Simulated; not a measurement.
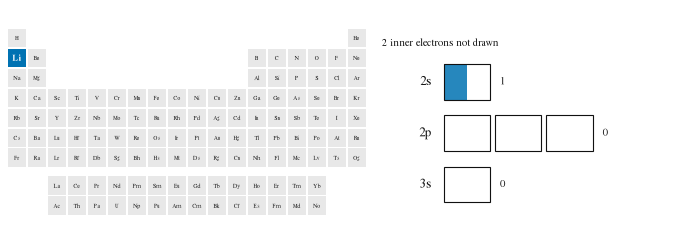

Fig. 1: Left, the place of lithium in the periodic table; right, the outer shells as the input fills them: a box for each of the 2l + 1 orbitals, shaded by the share of the shell that is filled, with the electron count at the right.

# Atomic calculation, with input and output: Li

System: atomic lithium (Li) in the configuration [He] 2s1.
Method: scalar-relativistic Kohn-Sham, PBE, spin-unpolarised, spherical densities, point nucleus (the in-house radial solver).

Input:
```
Z 3
configuration [He] 2s1 2p0 3s0
relativity scalar-relativistic
functional pbe,pbe
spin unpolarised
nucleus point
c 137.035999084
```

Energies in input and log are in hartree, lengths in bohr.

Log:
```
1s      1   2.0000          -1.90562452
2s      1   1.0000          -0.10562447
2p      1   0.0000          -0.04005169
3s      1   0.0000          -0.00256798
Etot -7.45219781620493
Ekin 7.4042503149575865
Encl -17.101686137771146
Eh 4.032244759881545
Exc -1.787006753272915
err 1.2259714016510297e-10
it 14
```

Orbitals:

| orbital | occupation | energy (eV) | ⟨r⟩ (bohr) | outer maximum (bohr) |
| --- | --- | --- | --- | --- |
| 1s | 2 | −51.855 | 0.5819 | 0.361 |
| 2s | 1 | −2.874 | 3.907 | 3.13 |
| 2p | 0 | −1.090 | 5.041 | 3.84 |

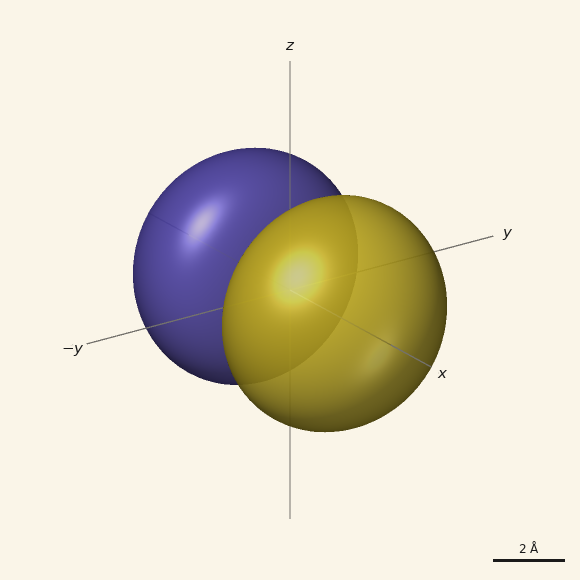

Fig. 2: The 2p(x) orbital. The surface of constant |ψ| that holds about 90 % of the electron is drawn, yellow where ψ is positive and blue where it is negative. The radial function comes from the spherical calculation and is multiplied by a real spherical harmonic; the overall sign is chosen so that the largest lobe of P(r) is positive; at the scalar-relativistic level it is the large component. It has the nodal plane yz and no radial node. The maximum of P² lies at 3.84 bohr, ⟨r⟩ = 5.04 bohr, 90 % of the charge lies within 8.31 bohr, and the eigenvalue is −1.09 eV (the orbital is empty).

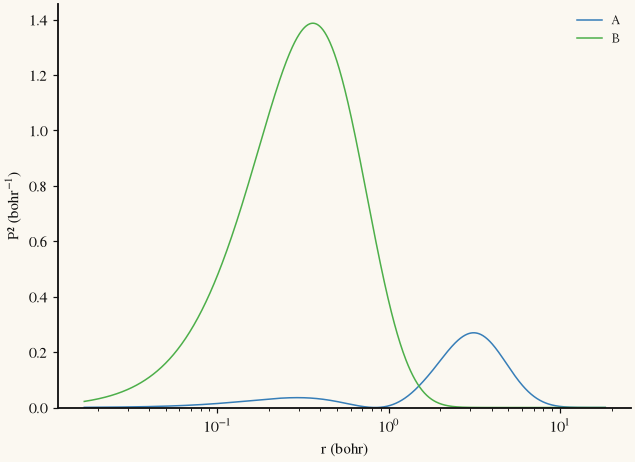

Fig. 3: The radial probability densities P² of 1s and 2s. A is 2s; B is 1s. 1s: outer maximum at 0.361 bohr, ⟨r⟩ = 0.582 bohr, 0 nodes, eigenvalue −51.9 eV; 2s: outer maximum at 3.13 bohr, ⟨r⟩ = 3.91 bohr, 1 node, eigenvalue −2.87 eV.

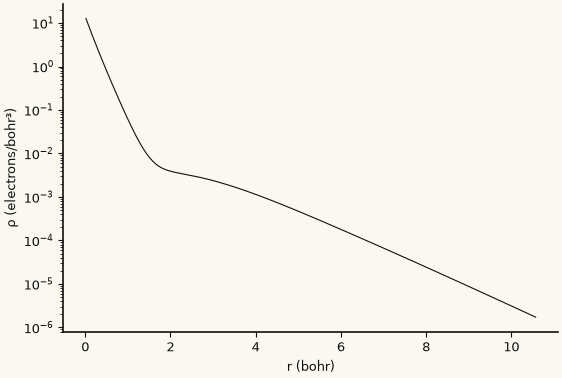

Fig. 4: The electron density ρ(r) on a logarithmic scale. The density falls from 13 electrons/bohr³ at the inner end (r = 0.017 bohr) to 0.001 at r = 4.16 bohr, a common measure of the size of an atom or ion. The highest occupied orbital, 2s (⟨r⟩ = 3.91 bohr, −2.87 eV), is also the most diffuse and sets the fall-off far out: over the last part drawn ln ρ falls by 1.0 per bohr, against 2√(−2ε) = 0.92 for the pure exponential. The steps in the slope mark the shells; the radial density has its minima at 1.8 bohr.

Summary:

- outcome: converged
- total energy: −7.452198 hartree
- kinetic energy: 7.404250 hartree
- electron–nucleus energy: −17.101686 hartree
- Hartree energy: 4.032245 hartree
- exchange–correlation energy: −1.787007 hartree
- radius at density 0.001 e/bohr³: 4.16 bohr
- SCF iterations: 14
- hardware: 1 CPU thread, shared host

Timing: the run behind this needed 0.06 s (wall time) on one thread (processor not recorded).
